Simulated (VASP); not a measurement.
## Band-structure run, with input and output: PbSe

PbSe (Fm-3m, 2 atoms in the cell), computed with Kohn-Sham DFT of a periodic cell, LDA, VASP PAW LDA potentials, recommended, no spin polarisation (VASP 6.6.1).

The structure derives from a Materials Project entry.

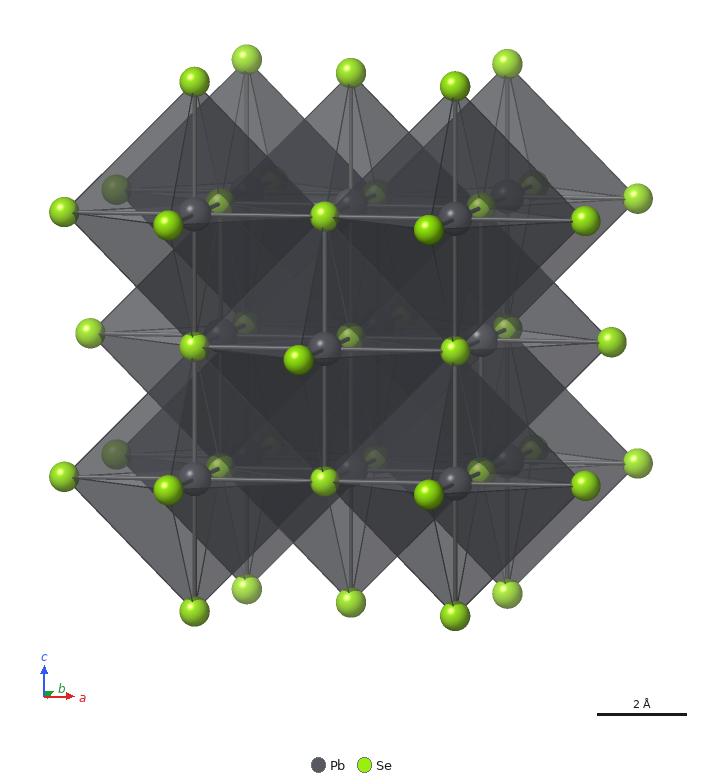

Fig. 1: The structure (polyhedral view of the cell 4 times as large as that of the calculation, set on its symmetry axes, seen at an oblique angle; polyhedra are completed across the faces of the cell).

**Results in brief**

| quantity | value |
| --- | --- |
| outcome | converged |
| space group (tolerance 0.01 Å) | Fm-3m (225) |
| electrons treated | 20 |
| free energy | −9.4717 eV |
| Fermi energy of the self-consistent step | 5.215 eV |
| gap on the k-point mesh | 1.09 eV |
| gap on the band path | 0.00 eV |
| pressure | 0.06 GPa |
| largest force (length of the vector) | under 0.001 eV/Å |
| hardware | 1 thread of Intel Xeon @ 2.50GHz (Skylake/Cascade Lake), 64 GiB of memory available, shared host |
| wall time | 32 s |
| peak memory | 0.13 GiB |

**Remarks**

Spin–orbit coupling is left out, which matters for Pb.

**INCAR**
```
SYSTEM = PbSe
  PREC = Accurate
  ENCUT = 300
  EDIFF = 1E-7
  ISMEAR = 0
  SIGMA = 0.02
  LREAL = .False.
  LASPH = .True.
  NELM = 60
  ALGO = Fast
  ISIF = 2
  LWAVE = .False.
  LCHARG = .False.
  NBANDS = 17
```

**KPOINTS**
```
Automatic mesh
0
Gamma
  5 5 5
  0 0 0
```

**KPOINTS_OPT**
```
path GXWKGLUWLK,UX
20
line-mode
reciprocal
 0.0000000000  0.0000000000  0.0000000000  G
 0.5000000000  0.0000000000  0.5000000000  X

 0.5000000000  0.0000000000  0.5000000000  X
 0.5000000000  0.2500000000  0.7500000000  W

 0.5000000000  0.2500000000  0.7500000000  W
 0.3750000000  0.3750000000  0.7500000000  K

 0.3750000000  0.3750000000  0.7500000000  K
 0.0000000000  0.0000000000  0.0000000000  G

 0.0000000000  0.0000000000  0.0000000000  G
 0.5000000000  0.5000000000  0.5000000000  L

 0.5000000000  0.5000000000  0.5000000000  L
 0.6250000000  0.2500000000  0.6250000000  U

 0.6250000000  0.2500000000  0.6250000000  U
 0.5000000000  0.2500000000  0.7500000000  W

 0.5000000000  0.2500000000  0.7500000000  W
 0.5000000000  0.5000000000  0.5000000000  L

 0.5000000000  0.5000000000  0.5000000000  L
 0.3750000000  0.3750000000  0.7500000000  K

 0.6250000000  0.2500000000  0.6250000000  U
 0.5000000000  0.0000000000  0.5000000000  X
```

**POSCAR**
```
PbSe                                    
1.0
   -0.0000000000      3.0116207013      3.0116207013
    3.0116207013      0.0000000000      3.0116207013
    3.0116207013      3.0116207013     -0.0000000000
  Pb              Se            
     1     1
Direct
     0.0000000000000000    0.0000000000000000    0.0000000000000000
     0.5000000000000000    0.5000000000000000    0.5000000000000000
```

Run as:
```bash
cat potpaw_LDA.64/Pb_d/POTCAR potpaw_LDA.64/Se/POTCAR > POTCAR
mpirun -np 1 vasp_std > vasp.out
```

**OSZICAR**
```
N       E                     dE             d eps       ncg     rms          rms(c)
DAV:   1     0.128187066698E+03    0.12819E+03   -0.72089E+03   348   0.802E+02
DAV:   2    -0.206258090019E+01   -0.13025E+03   -0.12703E+03   367   0.248E+02
DAV:   3    -0.961306345391E+01   -0.75505E+01   -0.75258E+01   442   0.667E+01
DAV:   4    -0.972578385681E+01   -0.11272E+00   -0.11269E+00   448   0.932E+00
DAV:   5    -0.972909571873E+01   -0.33119E-02   -0.33117E-02   462   0.134E+00    0.300E+00
RMM:   6    -0.948412069503E+01    0.24498E+00   -0.24568E-01   398   0.279E+00    0.178E+00
RMM:   7    -0.947412756216E+01    0.99931E-02   -0.91133E-02   469   0.166E+00    0.920E-01
RMM:   8    -0.947217311110E+01    0.19545E-02   -0.85373E-03   400   0.938E-01    0.108E-01
RMM:   9    -0.947162817414E+01    0.54494E-03   -0.24278E-03   444   0.403E-01    0.570E-02
RMM:  10    -0.947166385373E+01   -0.35680E-04   -0.45301E-04   524   0.213E-01    0.168E-02
[... 172 further cycles ...]
DAV:   8    -0.121740523509E+04   -0.17887E-06      430
DAV:   9    -0.121740523510E+04   -0.13912E-07      336
       N       E                     dE             ncg
DAV:   1     0.949147852876E+02   -0.51474E+04      364
DAV:   2    -0.115636684419E+04   -0.12513E+04      381
DAV:   3    -0.122814979050E+04   -0.71783E+02      431
DAV:   4    -0.122942067801E+04   -0.12709E+01      472
DAV:   5    -0.122946719039E+04   -0.46512E-01      533
DAV:   6    -0.122946878680E+04   -0.15964E-02      528
DAV:   7    -0.122946879433E+04   -0.75284E-05      532
DAV:   8    -0.122946879440E+04   -0.73598E-07      424
```

**Parts of OUTCAR**
```
SYSTEM = PbSe
   PREC = Accurate
   ENCUT = 300
   EDIFF = 1E-7
   ISMEAR = 0
   LREAL = .False.
   LASPH = .True.
   NELM = 60
   ISIF = 2

 ion  position               nearest neighbor table
   1  0.000  0.000  0.000-   2 3.01   2 3.01   2 3.01   2 3.01   2 3.01   2 3.01
   2  0.500  0.500  0.500-   1 3.01   1 3.01   1 3.01   1 3.01   1 3.01   1 3.01

  LATTYP: Found a face centered cubic cell.
 ALAT       =     6.0232414026

  Lattice vectors:

 A1 = (   0.0000000000,   3.0116207013,   3.0116207013)
 A2 = (   3.0116207013,   0.0000000000,   3.0116207013)
 A3 = (   3.0116207013,   3.0116207013,   0.0000000000)

Analysis of symmetry for initial positions (statically):
=====================================================================
 Subroutine PRICEL returns:
 Original cell was already a primitive cell.

 Routine SETGRP: Setting up the symmetry group for a
 face centered cubic supercell.

 Subroutine GETGRP returns: Found 48 space group operations
 (whereof 48 operations were pure point group operations)
 out of a pool of 48 trial point group operations.

The static configuration has the point symmetry O_h .

Analysis of symmetry for dynamics (positions and initial velocities):
=====================================================================
 Subroutine PRICEL returns:
 Original cell was already a primitive cell.

 Routine SETGRP: Setting up the symmetry group for a
 face centered cubic supercell.

 Subroutine GETGRP returns: Found 48 space group operations
 (whereof 48 operations were pure point group operations)
 out of a pool of 48 trial point group operations.

The dynamic configuration has the point symmetry O_h .

 Subroutine INISYM returns: Found 48 space group operations
 (whereof 48 operations are pure point group operations),
 and found     1 'primitive' translations

----------------------------------------------------------------------------------------

                                     Primitive cell

  volume of cell :      54.6300

  direct lattice vectors                    reciprocal lattice vectors
     0.000000000  3.011620701  3.011620701    -0.166023563  0.166023563  0.166023563
     3.011620701  0.000000000  3.011620701     0.166023563 -0.166023563  0.166023563
     3.011620701  3.011620701  0.000000000     0.166023563  0.166023563 -0.166023563

  length of vectors
     4.259074841  4.259074841  4.259074841     0.287561247  0.287561247  0.287561247

  position of ions in fractional coordinates (direct lattice)
     0.000000000  0.000000000  0.000000000
     0.500000000  0.500000000  0.500000000

  ion indices of the primitive-cell ions
   primitive index   ion index
                 1           1
                 2           2

----------------------------------------------------------------------------------------

 KPOINTS: Automatic mesh

Automatic generation of k-mesh.
 Grid dimensions read from file:
 generate k-points for:    5    5    5

 Generating k-lattice:

  Cartesian coordinates                     Fractional coordinates (reciprocal lattice)
    -0.033204713  0.033204713  0.033204713     0.200000000  0.000000000  0.000000000
     0.033204713 -0.033204713  0.033204713     0.000000000  0.200000000  0.000000000
     0.033204713  0.033204713 -0.033204713     0.000000000  0.000000000  0.200000000

  Length of vectors
     0.057512249  0.057512249  0.057512249

  Shift w.r.t. Gamma in fractional coordinates (k-lattice)
     0.000000000  0.000000000  0.000000000

 Subroutine IBZKPT returns following result:
 ===========================================

 Found     10 irreducible k-points:

 Following reciprocal coordinates:
            Coordinates               Weight
  0.000000  0.000000  0.000000      1.000000
  0.200000  0.000000  0.000000      8.000000
  0.400000  0.000000  0.000000      8.000000
  0.200000  0.200000  0.000000      6.000000
  0.400000  0.200000  0.000000     24.000000
 -0.400000  0.200000  0.000000     24.000000
 -0.200000  0.200000  0.000000     12.000000
  0.400000  0.400000  0.000000      6.000000
 -0.400000  0.400000  0.000000     12.000000
 -0.400000  0.400000  0.200000     24.000000
   k-points           NKPTS =     10   k-points in BZ     NKDIM =     10   number of bands    NBANDS=     17
   number of dos      NEDOS =    301   number of ions     NIONS =      2
   total plane-waves  NPLWV =  13824
   dimension x,y,z NGX =    24 NGY =   24 NGZ =   24
   dimension x,y,z NGXF=    48 NGYF=   48 NGZF=   48
   ions per type =               1   1
   NGX,Y,Z   is equivalent  to a cutoff of   9.37,  9.37,  9.37 a.u.
   NGXF,Y,Z  is equivalent  to a cutoff of  18.74, 18.74, 18.74 a.u.
 SYSTEM =  PbSe
   PREC   = accura    normal or accurate (medium, high low for compatibility)
   ISTART =      0    job   : 0-new  1-cont  2-samecut
   ICHARG =      2    charge: 1-file 2-atom 10-const
   ISPIN  =      1    spin polarized calculation?
   LNONCOLLINEAR =      F non collinear calculations
   LSORBIT =      F    spin-orbit coupling
   LASPH  =      T    aspherical Exc in radial PAW
   ENCUT  =  300.0 eV  22.05 Ry    4.70 a.u.   6.01  6.01  6.01*2*pi/ulx,y,z
   NELM   =     60;   NELMIN=  2; NELMDL= -5     # of ELM steps
   EDIFF  = 0.1E-06   stopping-criterion for ELM
   LREAL  =      F    real-space projection
   EDIFFG = 0.1E-05   stopping-criterion for IOM
   NSW    =      0    number of steps for IOM
   IBRION =     -1    ionic relax: 0-MD 1-quasi-New 2-CG
   NFREE  =      0    steps in history (QN), initial steepest desc. (CG)
   ISIF   =      2    stress and relaxation
   ISYM   =      2    0-nonsym 1-usesym 2-fastsym
   POTIM  = 0.5000    time-step for ionic-motion
   TEBEG  =    0.0;   TEEND  =   0.0 temperature during run
   PSTRESS=    0.0 pullay stress
   NELECT =      20.0000    total number of electrons
   NUPDOWN=      -1.0000    fix difference up-down
   EMIN   =  10.00;   EMAX   =-10.00  energy-range for DOS
   EFERMI =   0.00;   METHOD = LEGACY
   ISMEAR =     0;   SIGMA  =   0.02  broadening in eV -4-tet -1-fermi 0-gaus
   EFERMI_NEDOS =   21; number of points for ismear=-14 and -15
   IALGO  =     68    algorithm
   IMIX   =      4    mixing-type and parameters
     AMIX     =   0.40;   BMIX     =  1.00
     AMIX_MAG =   1.60;   BMIX_MAG =  1.00
  volume/ion in A,a.u.               =      27.31       184.33
  Fermi-wavevector in a.u.,A,eV,Ry     =   1.171138  2.213129 18.661248  1.371563
  Thomas-Fermi vector in A             =   2.307586
   LORBIT       =      0    0 simple, 1 ext, 2 COOP (PROOUT), +10 PAW based schemes
   GGA     = CA    functional components
   LHFCALC =     F    Hartree Fock is set to
   AEXX    =    0.0000 exact exchange contribution
   IVDW    =     0    specifies the selected vdW correction
   LEPSILON=     F    determine dielectric tensor
   LRPA    =     F    only Hartree local field effects (RPA)
 non-spin polarized calculation
 RMM-DIIS sequential band-by-band and
 Gauss-broadening in eV      SIGMA  =   0.02
  energy-cutoff  :      300.00
  volume of cell :       54.63
 maximum number of plane-waves:       656
   NGX = 13   NGY = 13   NGZ = 13

 number of electron      19.9999996 magnetization

 Free energy of the ion-electron system (eV)
  ---------------------------------------------------
  ext. energy  EPLUGINS =         0.00000000
  ---------------------------------------------------
  free energy    TOTEN  =        -9.47167234 eV

  energy without entropy =       -9.47167234  energy(sigma->0) =       -9.47167234

 E-fermi :   5.2154     XC(G=0): -10.0681     alpha+bet :-10.8057

 val. band max:        5.1160918230   @ k =  -0.2000   0.2000   0.0000
 cond. band min:       6.2041046227   @ k =   0.4000   0.0000   0.0000
 fundamental gap:      1.0880127997
 Fermi energy:         5.2153678199

 k-point     1 :       0.0000    0.0000    0.0000
  band No.  band energies     occupation
      1     -11.3357      2.00000
      2     -11.3357      2.00000
      3     -11.3296      2.00000
      4     -11.3296      2.00000
      5     -11.3296      2.00000
      6      -8.5144      2.00000
      7      -0.7798      2.00000
      8       3.4321      2.00000
      9       3.4321      2.00000
     10       3.4321      2.00000
     11      10.2348      0.00000
     12      10.2348      0.00000
     13      10.2348      0.00000
     14      11.9038      0.00000
     15      11.9038      0.00000
     16      11.9038      0.00000
     17      13.4097      0.00000

 k-point     2 :       0.2000    0.0000    0.0000
  band No.  band energies     occupation
      1     -11.3453      2.00000
      2     -11.3453      2.00000
      3     -11.3285      2.00000
      4     -11.3168      2.00000
      5     -11.3168      2.00000
      6      -8.1923      2.00000
      7      -1.8102      2.00000
      8       3.5489      2.00000
      9       3.5489      2.00000
     10       4.1302      2.00000
     11       8.1576      0.00000
     12       8.7865      0.00000
     13       8.7865      0.00000
     14      11.7127      0.00000
     15      12.7400      0.00000
     16      12.7400      0.00000
     17      16.0067      0.00000

 k-point     3 :       0.4000    0.0000    0.0000
  band No.  band energies     occupation
      1     -11.3621      2.00000
      2     -11.3621      2.00000
      3     -11.3278      2.00000
      4     -11.2936      2.00000
      5     -11.2936      2.00000
      6      -7.4843      2.00000
      7      -3.3404      2.00000
      8       3.8277      2.00000
      9       3.8277      2.00000
     10       5.0790      2.00000
     11       6.2041      0.00000
     12       7.2617      0.00000
     13       7.2617      0.00000
     14      13.1625      0.00000
     15      14.7821      0.00000
     16      14.7821      0.00000
     17      16.7635      0.00000

 k-point     4 :       0.2000    0.2000    0.0000
  band No.  band energies     occupation
      1     -11.3740      2.00000
      2     -11.3377      2.00000
      3     -11.3275      2.00000
      4     -11.3117      2.00000
      5     -11.3117      2.00000
      6      -8.0699      2.00000
      7      -1.7570      2.00000
      8       2.8784      2.00000
      9       2.8784      2.00000
     10       4.4886      2.00000
     11       7.2911      0.00000
     12      10.1200      0.00000
     13      10.1200      0.00000
     14      10.1969      0.00000
     15      14.1917      0.00000
     16      14.1929      0.00000
     17      14.9489      0.00000

 k-point     5 :       0.4000    0.2000    0.0000
  band No.  band energies     occupation
      1     -11.4089      2.00000
      2     -11.3368      2.00000
      3     -11.3340      2.00000
      4     -11.2994      2.00000
      5     -11.2895      2.00000
      6      -7.4530      2.00000
      7      -2.7281      2.00000
      8       2.5523      2.00000
      9       2.7670      2.00000
     10       3.4305      2.00000
     11       7.9668      0.00000
     12       9.2406      0.00000
     13       9.2622      0.00000
     14      10.9911      0.00000
     15      15.2618      0.00000
     16      15.8753      0.00000
     17      16.7637      0.00000

 k-point     6 :      -0.4000    0.2000    0.0000
  band No.  band energies     occupation
      1     -11.4020      2.00000
      2     -11.3525      2.00000
      3     -11.3194      2.00000
      4     -11.3019      2.00000
      5     -11.2903      2.00000
      6      -7.1355      2.00000
      7      -3.3069      2.00000
      8       1.8193      2.00000
      9       3.3409      2.00000
     10       4.0994      2.00000
     11       7.1992      0.00000
     12       7.9354      0.00000
     13       9.6675      0.00000
     14      13.1940      0.00000
     15      14.2623      0.00000
     16      14.7295      0.00000
     17      17.2307      0.00000

 k-point     7 :      -0.2000    0.2000    0.0000
  band No.  band energies     occupation
      1     -11.3645      2.00000
      2     -11.3546      2.00000
      3     -11.3241      2.00000
      4     -11.3097      2.00000
      5     -11.3027      2.00000
      6      -7.7097      2.00000
      7      -2.6071      2.00000
      8       2.2034      2.00000
      9       3.9821      2.00000
     10       5.1161      2.00000
     11       6.4853      0.00000
     12       7.4647      0.00000
     13       9.6525      0.00000
     14      12.7890      0.00000
     15      12.9170      0.00000
     16      15.1086      0.00000
     17      15.7255      0.00000

 k-point     8 :       0.4000    0.4000    0.0000
  band No.  band energies     occupation
      1     -11.4835      2.00000
      2     -11.3500      2.00000
      3     -11.3142      2.00000
      4     -11.2800      2.00000
      5     -11.2800      2.00000
      6      -7.0786      2.00000
      7      -2.1756      2.00000
      8       0.9284      2.00000
      9       2.0931      2.00000
     10       2.0931      2.00000
     11       9.0797      0.00000
     12      10.7488      0.00000
     13      10.9855      0.00000
     14      10.9855      0.00000
     15      16.3945      0.00000
     16      16.7743      0.00000
     17      17.8334      0.00000

 k-point     9 :      -0.4000    0.4000    0.0000
  band No.  band energies     occupation
      1     -11.4762      2.00000
      2     -11.3393      2.00000
      3     -11.3248      2.00000
      4     -11.2851      2.00000
      5     -11.2794      2.00000
      6      -6.8640      2.00000
      7      -2.5777      2.00000
      8       0.3756      2.00000
      9       2.3250      2.00000
     10       2.6153      2.00000
     11       9.1267      0.00000
     12      10.0164      0.00000
     13      10.8873      0.00000
     14      11.2155      0.00000
     15      16.0634      0.00000
     16      16.4009      0.00000
     17      18.3581      0.00000

 k-point    10 :      -0.4000    0.4000    0.2000
  band No.  band energies     occupation
      1     -11.4451      2.00000
      2     -11.3382      2.00000
      3     -11.3261      2.00000
      4     -11.3020      2.00000
      5     -11.2806      2.00000
      6      -6.9767      2.00000
      7      -2.8519      2.00000
      8       1.3243      2.00000
      9       1.3743      2.00000
     10       4.3357      2.00000
     11       7.4623      0.00000
     12       9.9790      0.00000
     13      10.1820      0.00000
     14      12.4451      0.00000
     15      14.1263      0.00000
     16      16.9405      0.00000
     17      16.9765      0.00000

------------------------ aborting loop because EDIFF is reached ----------------------------------------

  FORCE on cell =-STRESS in cart. coord.  units (eV):
  Direction    XX          YY          ZZ          XY          YZ          ZX
  --------------------------------------------------------------------------------------
  -------------------------------------------------------------------------------------
  Total        0.0216989      0.0216989      0.0216989      0.0000000     -0.0000000      0.0000000
  in kB        0.6363804      0.6363804      0.6363804      0.0000000     -0.0000000      0.0000000
  external PRESSURE =       0.6363804 kB  Pullay stress =       0.0000000 kB

 VOLUME and BASIS-vectors are now :
 -----------------------------------------------------------------------------
  energy-cutoff  :      300.00
  volume of cell :       54.63
      direct lattice vectors                 reciprocal lattice vectors
     0.000000000  3.011620701  3.011620701    -0.166023563  0.166023563  0.166023563
     3.011620701  0.000000000  3.011620701     0.166023563 -0.166023563  0.166023563
     3.011620701  3.011620701  0.000000000     0.166023563  0.166023563 -0.166023563

 POSITION                                       TOTAL-FORCE (eV/Angst)
 -----------------------------------------------------------------------------------
      0.00000      0.00000      0.00000         0.000000     -0.000000     -0.000000
      3.01162      3.01162      3.01162        -0.000000      0.000000      0.000000
 -----------------------------------------------------------------------------------
    total drift:                                0.000000     -0.000000     -0.000000

  FREE ENERGIE OF THE ION-ELECTRON SYSTEM (eV)
  ---------------------------------------------------
  free  energy   TOTEN  =        -9.4716723450 eV

  energy  without entropy=       -9.4716723450  energy(sigma->0) =       -9.47167234
```

**CONTCAR**
```
PbSe
   1.00000000000000
     0.0000000000000000    3.0116207013000000    3.0116207013000000
     3.0116207013000000    0.0000000000000000    3.0116207013000000
     3.0116207013000000    3.0116207013000000    0.0000000000000000
  Pb              Se
     1     1
Direct
     0.0000000000000000    0.0000000000000000    0.0000000000000000
     0.5000000000000000    0.5000000000000000    0.5000000000000000

  0.00000000E+00  0.00000000E+00  0.00000000E+00
  0.00000000E+00  0.00000000E+00  0.00000000E+00
```
